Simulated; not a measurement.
## Run report: ReW4Si10, geometry relaxation (part 1 of 2)

System: ReW4Si10 (defect cell, 15 atoms in the cell).
Method: DFT PBE, scalar-relativistic, plane waves, PAW, no spin polarisation.

The structure derives from an entry of the Crystallography Open Database. It belongs to a series of runs on one base structure; here: Re on a W site (a), charge +0, atoms relaxed at the host's cell. Figures and captions count atoms from 1; the log counts them from 0 in places.

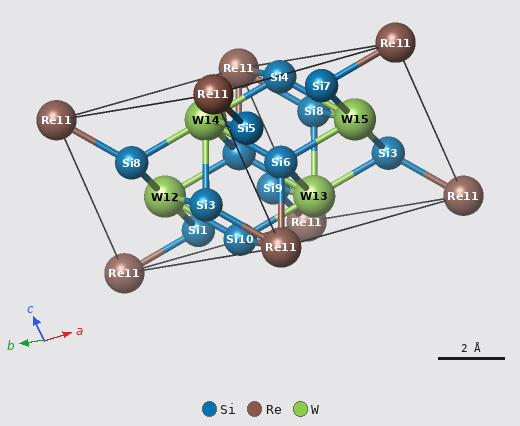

Figure 1. The starting structure (ball-and-stick view of the cell of the calculation, seen at an oblique angle; atoms are numbered from 1 in the order of the input). An atom can appear more than once, as a periodic image.

The input
```yaml
crystal:
  lattice:
    - [1.6144976578, 4.8434929734, -3.9334139019]
    - [-4.8434929734, 1.6144976578, 3.9334139019]
    - [4.8434929734, -1.6144976578, 3.9334139019]
  atoms:
    - { symbol: Si, position: [0.4, 0.9345744058, 0.1345744058] }
    - { symbol: Si, position: [0.6, 0.7345744058, 0.5345744058] }
    - { symbol: Si, position: [0.0, 0.3345744058, 0.3345744058] }
    - { symbol: Si, position: [0.8, 0.5345744058, 0.9345744058] }
    - { symbol: Si, position: [0.2, 0.1345744058, 0.7345744058] }
    - { symbol: Si, position: [0.4, 0.2654255942, 0.4654255942] }
    - { symbol: Si, position: [0.6, 0.0654255942, 0.8654255942] }
    - { symbol: Si, position: [0.0, 0.6654255942, 0.6654255942] }
    - { symbol: Si, position: [0.8, 0.8654255942, 0.2654255942] }
    - { symbol: Si, position: [0.2, 0.4654255942, 0.0654255942] }
    - { symbol: Re, position: [1.0, 0.0, 0.0] }
    - { symbol: W, position: [0.2, 0.8, 0.4] }
    - { symbol: W, position: [0.6, 0.4, 0.2] }
    - { symbol: W, position: [0.4, 0.6, 0.8] }
    - { symbol: W, position: [0.8, 0.2, 0.6] }
basis:
  ecutwfc: 420
  xc_grid: 2
kpoints:
  mp_grid: { grid: [1, 1, 1], shift: [0.0, 0.0, 0.0] }
hamiltonian:
  xc: pbe
scf:
  occupations: { method: gaussian, width: 0.1 }
output:
  forces: true
  stress: false
  eigenvalues: true
relax:
  adjacent_minimum: "off"
  f_tol: 0.025
  max_steps: 45
```

Launched with:
```bash
dft run input.yaml --threads 4 --pin off --max-ram 10240MiB --backend cpu --events-out ev --progress --plain --runs-dir out
```

The program's output
```
Engine: dft, x86_64-unknown-linux-gnu
Pseudopotentials: kind: paw
Pseudopotential: Si, paw, valence charge 4, recommended cutoff 420 eV (normal), Si.paw
Pseudopotential: Re, paw, valence charge 15, recommended cutoff 420 eV (normal), Re.paw
Pseudopotential: W, paw, valence charge 14, recommended cutoff 420 eV (normal), W.paw
Functional definition: PBE
  parameter kappa = 0.804
  parameter beta = 0.06672455060314922
  exchange = pbe_x(kappa = kappa, mu = beta*pi^2/3)
  correlation = pbe_c(beta = beta)
Crystal: 15 atoms, lattice volume = 205.057 Å³
Basis set: ecut = 420 eV, 3965 PW (Γ), exchange–correlation on 90×90×90 points (8 copies of the dense FFT grid, shifted against one another)
Bands: 71, of which v1, the nominal top of the filled ones, is band 56 counted from 1 (55 counted from 0)
Symmetry: 8 space group operations
Space group: I4/m (ITA 87), of the structure as read, at distance tolerance 5.9e-5 Å
k-points: 1
Non-local potential: Si, projectors of the file, l = 0: 2, l = 1: 2, l = 2: 2
Non-local potential: Re, projectors of the file, l = 0: 3, l = 1: 2, l = 2: 2, l = 3: 1
Non-local potential: W, projectors of the file, l = 0: 3, l = 1: 2, l = 2: 2, l = 3: 1
PAW form: soft (Blöchl's): semilocal exchange-correlation on the pseudo side does not see the compensation charge
PAW one-centre angular grid: Si, 110 points (default); XC on 64 Gauss nodes
PAW one-centre angular grid: Re, 590 points (default); XC on 64 Gauss nodes
PAW one-centre angular grid: W, 590 points (default); XC on 64 Gauss nodes
Initial density: superposition of atomic densities (neutral atoms: chi_scale 0, normalization atom), corrected by the library's trained network
Initial wavefunctions: pseudopotential atomic-orbital guess
Functional: x = pbe(κ = 0.804, μ = 0.2195149727645171), c = pbe(β = 0.06672455060314922)
SCF iter   1: F=—  HF=-58767.150271 eV  |F-HF|=—  |Δ(HF+E_count)|=         —  Δρ=2.51e-2  dr2=1.84e0  ethr=1.77e-3  ⟨swp⟩=5.0  Hψ=279  notcnv=0
preconditioner: auto → Resta (q_TF=auto, 2.463 Å⁻¹)  ε∞=10.2  [insulator: Δε(μ)=0.515 eV  Ē_g=7.214 eV  σ=0.100 eV  W_gap=0.50  n_scr=54 (ndim 8)  ℏωp=21.8 eV  f_vac=0.000  D(μ)=11.28/eV (n_scr^D=102)  ε∞_Penn≈10.2]
SCF iter   2: F=—  HF=-58766.825003 eV  |F-HF|=—  |Δ(HF+E_count)|=   3.25e-1  Δρ=1.18e-2  dr2=3.60e-1  ethr=1.66e-3  ⟨swp⟩=2.0  Hψ=90  notcnv=0  defer=2
SCF iter   3: F=—  HF=-58766.746163 eV  |F-HF|=—  |Δ(HF+E_count)|=   7.88e-2  Δρ=1.92e-3  dr2=6.84e-3  ethr=3.25e-4  ⟨swp⟩=2.0  Hψ=103  notcnv=0  defer=4
SCF iter   4: F=—  HF=-58766.744382 eV  |F-HF|=—  |Δ(HF+E_count)|=   1.78e-3  Δρ=3.85e-4  dr2=3.97e-4  ethr=6.16e-6  ⟨swp⟩=2.0  Hψ=127  notcnv=0  defer=6
iter 5 did not close the SCF: its close was put off for the readings that it lacked (scf_convergence_deferred on its scf_iter line)
SCF iter   5: F=-58766.744315 eV  HF=-58766.744315 eV  |F-HF|=7.76e-7  |Δ(HF+E_count)|=   6.69e-5  Δρ=6.98e-5  dr2=5.81e-6  ethr=3.57e-7  ⟨swp⟩=2.0  Hψ=95  notcnv=0  defer=6
SCF iter   6: F=-58766.744315 eV  HF=-58766.744315 eV  |F-HF|=4.74e-7  |Δ(HF+E_count)|=   1.39e-7  Δρ=1.53e-5  dr2=6.30e-7  ethr=5.24e-9  ⟨swp⟩=25.0  Hψ=366  notcnv=0
SCF 1 converged in 6 iterations: F = -58766.744315 eV  dr2 = 6.30e-7
  greatest PAW one-centre occupation: 1.000 electrons in one spin orbital (limit 2), on the W atom at site 14 (counted from 0), in its partial waves of l = 0
relax step   1: F+E_penalty+E_count = -58766.74431498 eV  Δ(F+E_penalty+E_count) = +0.000e0 eV  max|allowed force component| = 9.362e-1 eV/Å  Δτ_max = 0.0000 Å  (6 SCF iters, dr2 threshold 1.56e-5 eV, accepted)
Initial density: handed on by an earlier stage of this run
Initial wavefunctions: those handed on with the density
iter 1 solved again at ethr=1.43e-4 eV; its pass at ethr=3.10e-3 eV (dr2=1.59e-1 eV) is discarded
SCF iter   1: F=—  HF=-58767.034472 eV  |F-HF|=—  |Δ(HF+E_count)|=         —  Δρ=7.65e-3  dr2=1.57e-1  ethr=1.43e-4  ⟨swp⟩=1.0  Hψ=230  notcnv=0  defer=7
preconditioner: auto → Resta (q_TF=auto, 2.463 Å⁻¹)  ε∞=10.3  [insulator: Δε(μ)=0.398 eV  Ē_g=7.157 eV  σ=0.100 eV  W_gap=0.50  n_scr=54 (ndim 8)  ℏωp=21.8 eV  f_vac=0.000  D(μ)=11.29/eV (n_scr^D=102)  ε∞_Penn≈10.3]
SCF iter   2: F=—  HF=-58767.011617 eV  |F-HF|=—  |Δ(HF+E_count)|=   2.29e-2  Δρ=3.58e-3  dr2=3.14e-2  ethr=1.41e-4  ⟨swp⟩=1.0  Hψ=64  notcnv=0  defer=7
SCF iter   3: F=—  HF=-58767.004991 eV  |F-HF|=—  |Δ(HF+E_count)|=   6.63e-3  Δρ=6.05e-4  dr2=7.77e-4  ethr=2.83e-5  ⟨swp⟩=2.0  Hψ=86  notcnv=0  defer=7
SCF iter   4: F=—  HF=-58767.004867 eV  |F-HF|=—  |Δ(HF+E_count)|=   1.24e-4  Δρ=9.14e-5  dr2=1.12e-5  ethr=7.00e-7  ⟨swp⟩=2.0  Hψ=98  notcnv=0  defer=7
iter 5 did not close the SCF: its close was put off for the readings that it lacked (scf_convergence_deferred on its scf_iter line)
SCF iter   5: F=-58767.004867 eV  HF=-58767.004867 eV  |F-HF|=4.56e-8  |Δ(HF+E_count)|=   8.93e-8  Δρ=9.85e-6  dr2=1.61e-7  ethr=1.01e-8  ⟨swp⟩=2.0  Hψ=100  notcnv=0  defer=7
SCF iter   6: F=-58767.004867 eV  HF=-58767.004867 eV  |F-HF|=5.23e-9  |Δ(HF+E_count)|=   2.91e-9  Δρ=2.16e-6  dr2=9.99e-9  ethr=1.45e-10  ⟨swp⟩=11.0  Hψ=284  notcnv=0
SCF 2 converged in 6 iterations: F = -58767.004867 eV  dr2 = 9.99e-9
relax step   2: F+E_penalty+E_count = -58767.00486667 eV  Δ(F+E_penalty+E_count) = -2.606e-1 eV  max|allowed force component| = 1.723e-1 eV/Å  Δτ_max = 0.0496 Å  (6 SCF iters, dr2 threshold 5.48e-5 eV, accepted)
SCF iter   1: F=—  HF=-58767.016601 eV  |F-HF|=—  |Δ(HF+E_count)|=         —  Δρ=1.61e-3  dr2=1.20e-2  ethr=9.17e-5  ⟨swp⟩=2.0  Hψ=133  notcnv=0  defer=7
preconditioner: auto → Resta (q_TF=auto, 2.463 Å⁻¹)  ε∞=10.4  [insulator: Δε(μ)=0.332 eV  Ē_g=7.137 eV  σ=0.100 eV  W_gap=0.50  n_scr=54 (ndim 8)  ℏωp=21.8 eV  f_vac=0.000  D(μ)=11.29/eV (n_scr^D=102)  ε∞_Penn≈10.4]
SCF iter   2: F=—  HF=-58767.014811 eV  |F-HF|=—  |Δ(HF+E_count)|=   1.79e-3  Δρ=7.24e-4  dr2=2.34e-3  ethr=1.08e-5  ⟨swp⟩=1.0  Hψ=82  notcnv=0  defer=7
SCF iter   3: F=—  HF=-58767.014334 eV  |F-HF|=—  |Δ(HF+E_count)|=   4.77e-4  Δρ=1.41e-4  dr2=4.14e-5  ethr=2.11e-6  ⟨swp⟩=2.0  Hψ=95  notcnv=0  defer=7
SCF iter   4: F=—  HF=-58767.014330 eV  |F-HF|=—  |Δ(HF+E_count)|=   4.51e-6  Δρ=2.05e-5  dr2=6.38e-7  ethr=3.73e-8  ⟨swp⟩=2.0  Hψ=99  notcnv=0  defer=7
iter 5 did not close the SCF: its close was put off for the readings that it lacked (scf_convergence_deferred on its scf_iter line)
SCF iter   5: F=-58767.014330 eV  HF=-58767.014330 eV  |F-HF|=7.77e-9  |Δ(HF+E_count)|=   2.64e-8  Δρ=3.02e-6  dr2=1.83e-8  ethr=5.75e-10  ⟨swp⟩=2.0  Hψ=100  notcnv=0  defer=7
SCF iter   6: F=-58767.014330 eV  HF=-58767.014330 eV  |F-HF|=4.15e-10  |Δ(HF+E_count)|=  1.24e-10  Δρ=6.69e-7  dr2=6.86e-10  ethr=1.64e-11  ⟨swp⟩=11.0  Hψ=221  notcnv=0
SCF 3 converged in 6 iterations: F = -58767.014330 eV  dr2 = 6.86e-10
relax step   3: F+E_penalty+E_count = -58767.01432959 eV  Δ(F+E_penalty+E_count) = -9.463e-3 eV  max|allowed force component| = 7.269e-2 eV/Å  Δτ_max = 0.0124 Å  (6 SCF iters, dr2 threshold 1.86e-6 eV, accepted)
SCF iter   1: F=—  HF=-58767.015328 eV  |F-HF|=—  |Δ(HF+E_count)|=         —  Δρ=6.95e-4  dr2=1.46e-3  ethr=1.86e-5  ⟨swp⟩=2.0  Hψ=124  notcnv=0  defer=3
preconditioner: auto → Resta (q_TF=auto, 2.463 Å⁻¹)  ε∞=10.4  [insulator: Δε(μ)=0.355 eV  Ē_g=7.136 eV  σ=0.100 eV  W_gap=0.50  n_scr=54 (ndim 8)  ℏωp=21.8 eV  f_vac=0.000  D(μ)=11.29/eV (n_scr^D=102)  ε∞_Penn≈10.4]
SCF iter   2: F=—  HF=-58767.015219 eV  |F-HF|=—  |Δ(HF+E_count)|=   1.10e-4  Δρ=3.74e-4  dr2=4.14e-4  ethr=1.31e-6  ⟨swp⟩=1.0  Hψ=82  notcnv=0  defer=3
SCF iter   3: F=—  HF=-58767.015149 eV  |F-HF|=—  |Δ(HF+E_count)|=   6.93e-5  Δρ=3.54e-5  dr2=2.60e-6  ethr=3.73e-7  ⟨swp⟩=2.0  Hψ=86  notcnv=0  defer=3
SCF iter   4: F=—  HF=-58767.015109 eV  |F-HF|=—  |Δ(HF+E_count)|=   4.01e-5  Δρ=8.11e-6  dr2=1.15e-7  ethr=2.34e-9  ⟨swp⟩=2.0  Hψ=99  notcnv=0  defer=3
iter 5 did not close the SCF: its close was put off for the readings that it lacked (scf_convergence_deferred on its scf_iter line)
SCF iter   5: F=-58767.015109 eV  HF=-58767.015109 eV  |F-HF|=7.54e-9  |Δ(HF+E_count)|=   4.02e-9  Δρ=1.78e-6  dr2=9.04e-9  ethr=1.04e-10  ⟨swp⟩=2.0  Hψ=91  notcnv=0  defer=3
SCF iter   6: F=-58767.015109 eV  HF=-58767.015109 eV  |F-HF|=7.28e-12  |Δ(HF+E_count)|=   1.35e-9  Δρ=2.88e-7  dr2=1.28e-10  ethr=8.15e-12  ⟨swp⟩=10.0  Hψ=248  notcnv=0
SCF 4 converged in 6 iterations: F = -58767.015109 eV  dr2 = 1.28e-10
relax step   4: F+E_penalty+E_count = -58767.01510925 eV  Δ(F+E_penalty+E_count) = -7.797e-4 eV  max|allowed force component| = 5.863e-2 eV/Å  Δτ_max = 0.0059 Å  (6 SCF iters, accepted)
SCF iter   1: F=—  HF=-58767.015506 eV  |F-HF|=—  |Δ(HF+E_count)|=         —  Δρ=4.53e-4  dr2=2.56e-4  ethr=5.53e-6  ⟨swp⟩=2.0  Hψ=126  notcnv=0  defer=2
preconditioner: auto → Resta (q_TF=auto, 2.463 Å⁻¹)  ε∞=10.4  [insulator: Δε(μ)=0.352 eV  Ē_g=7.136 eV  σ=0.100 eV  W_gap=0.50  n_scr=54 (ndim 8)  ℏωp=21.8 eV  f_vac=0.000  D(μ)=11.29/eV (n_scr^D=102)  ε∞_Penn≈10.4]
SCF iter   2: F=—  HF=-58767.015454 eV  |F-HF|=—  |Δ(HF+E_count)|=   5.17e-5  Δρ=2.50e-4  dr2=8.86e-5  ethr=2.31e-7  ⟨swp⟩=2.0  Hψ=84  notcnv=0  defer=2
SCF iter   3: F=—  HF=-58767.015463 eV  |F-HF|=—  |Δ(HF+E_count)|=   8.99e-6  Δρ=2.53e-5  dr2=1.24e-6  ethr=7.98e-8  ⟨swp⟩=2.0  Hψ=94  notcnv=0  defer=2
iter 4 did not close the SCF: its close was put off for the readings that it lacked (scf_convergence_deferred on its scf_iter line)
SCF iter   4: F=-58767.015463 eV  HF=-58767.015463 eV  |F-HF|=1.53e-8  |Δ(HF+E_count)|=   1.17e-7  Δρ=8.10e-6  dr2=6.73e-8  ethr=1.12e-9  ⟨swp⟩=2.0  Hψ=99  notcnv=0  defer=2
iter 5 did not close the SCF: its close was put off for the readings that it lacked (scf_convergence_deferred on its scf_iter line)
SCF iter   5: F=-58767.015463 eV  HF=-58767.015463 eV  |F-HF|=3.27e-10  |Δ(HF+E_count)|=   2.67e-9  Δρ=9.74e-7  dr2=1.32e-9  ethr=6.06e-11  ⟨swp⟩=2.0  Hψ=75  notcnv=0  defer=2
SCF iter   6: F=-58767.015463 eV  HF=-58767.015463 eV  |F-HF|=0.00e0  |Δ(HF+E_count)|=  1.24e-10  Δρ=1.58e-7  dr2=3.54e-11  ethr=1.19e-12  ⟨swp⟩=7.0  Hψ=221  notcnv=0
SCF 5 converged in 6 iterations: F = -58767.015463 eV  dr2 = 3.54e-11
relax step   5: F+E_penalty+E_count = -58767.01546322 eV  Δ(F+E_penalty+E_count) = -3.540e-4 eV  max|allowed force component| = 2.748e-2 eV/Å  Δτ_max = 0.0040 Å  (6 SCF iters, accepted)
SCF iter   1: F=—  HF=-58767.015534 eV  |F-HF|=—  |Δ(HF+E_count)|=         —  Δρ=1.35e-4  dr2=2.15e-5  ethr=2.36e-7  ⟨swp⟩=3.0  Hψ=127  notcnv=0
preconditioner: auto → Resta (q_TF=auto, 2.463 Å⁻¹)  ε∞=10.4  [insulator: Δε(μ)=0.351 eV  Ē_g=7.136 eV  σ=0.100 eV  W_gap=0.50  n_scr=54 (ndim 8)  ℏωp=21.8 eV  f_vac=0.000  D(μ)=11.29/eV (n_scr^D=102)  ε∞_Penn≈10.4]
SCF iter   2: F=—  HF=-58767.015556 eV  |F-HF|=—  |Δ(HF+E_count)|=   2.20e-5  Δρ=7.43e-5  dr2=6.63e-6  ethr=1.94e-8  ⟨swp⟩=1.0  Hψ=82  notcnv=0
iter 3 did not close the SCF: its close was put off for the readings that it lacked (scf_convergence_deferred on its scf_iter line)
SCF iter   3: F=-58767.015555 eV  HF=-58767.015555 eV  |F-HF|=2.35e-8  |Δ(HF+E_count)|=   1.32e-6  Δρ=6.29e-6  dr2=6.56e-8  ethr=5.97e-9  ⟨swp⟩=2.0  Hψ=91  notcnv=0
iter 4 did not close the SCF: its close was put off for the readings that it lacked (scf_convergence_deferred on its scf_iter line)
SCF iter   4: F=-58767.015555 eV  HF=-58767.015555 eV  |F-HF|=2.07e-9  |Δ(HF+E_count)|=   3.08e-9  Δρ=1.59e-6  dr2=3.89e-9  ethr=5.91e-11  ⟨swp⟩=3.0  Hψ=100  notcnv=0
iter 5 did not close the SCF: its close was put off for the readings that it lacked (scf_convergence_deferred on its scf_iter line)
SCF iter   5: F=-58767.015555 eV  HF=-58767.015555 eV  |F-HF|=1.46e-10  |Δ(HF+E_count)|=  9.46e-11  Δρ=3.12e-7  dr2=2.12e-10  ethr=3.50e-12  ⟨swp⟩=2.0  Hψ=81  notcnv=0
SCF iter   6: F=-58767.015555 eV  HF=-58767.015555 eV  |F-HF|=3.64e-11  |Δ(HF+E_count)|=  1.46e-11  Δρ=5.64e-8  dr2=6.26e-12  ethr=1.00e-12  ⟨swp⟩=6.0  Hψ=187  notcnv=0
SCF 6 converged in 6 iterations: F = -58767.015555 eV  dr2 = 6.26e-12
relax step   6: F+E_penalty+E_count = -58767.01555455 eV  Δ(F+E_penalty+E_count) = -9.134e-5 eV  max|allowed force component| = 1.452e-3 eV/Å  Δτ_max = 0.0012 Å  (6 SCF iters, accepted)
```

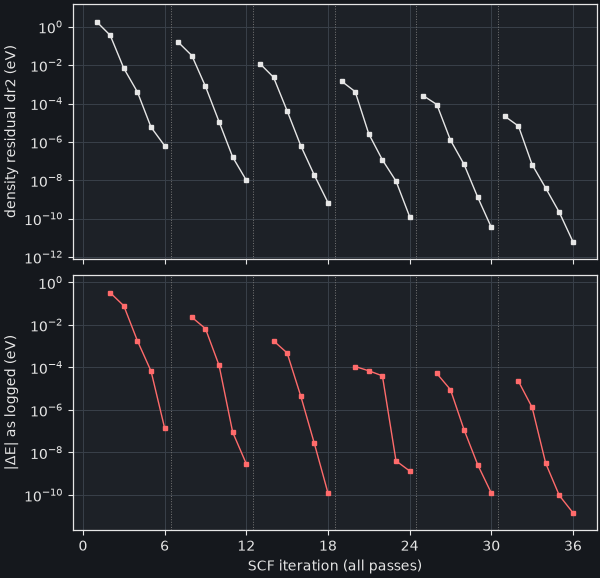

Figure 2. Convergence of the self-consistent field: density residual dr2 and size of the energy change against the SCF iteration. The dotted lines part the SCF passes of the relaxation: geometry steps, rejected trials and re-solves on a re-selected basis. The 6 passes take 6 iterations each, 36 in all.

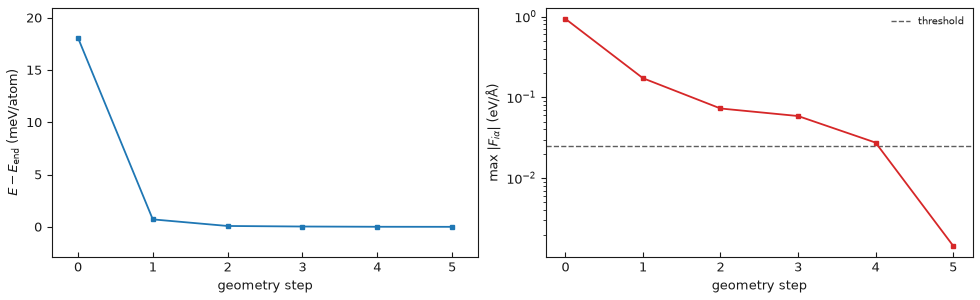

Figure 3. Progress of the relaxation, step by step (the first geometry is step 0 here and step 1 in the log).

The PBE relaxation behind this (15 atoms in its input) needed 21 s of wall time on 4 threads of AMD EPYC (Zen 3), with a peak memory of 0.43 GiB. The machine was shared, and the program was a development build.
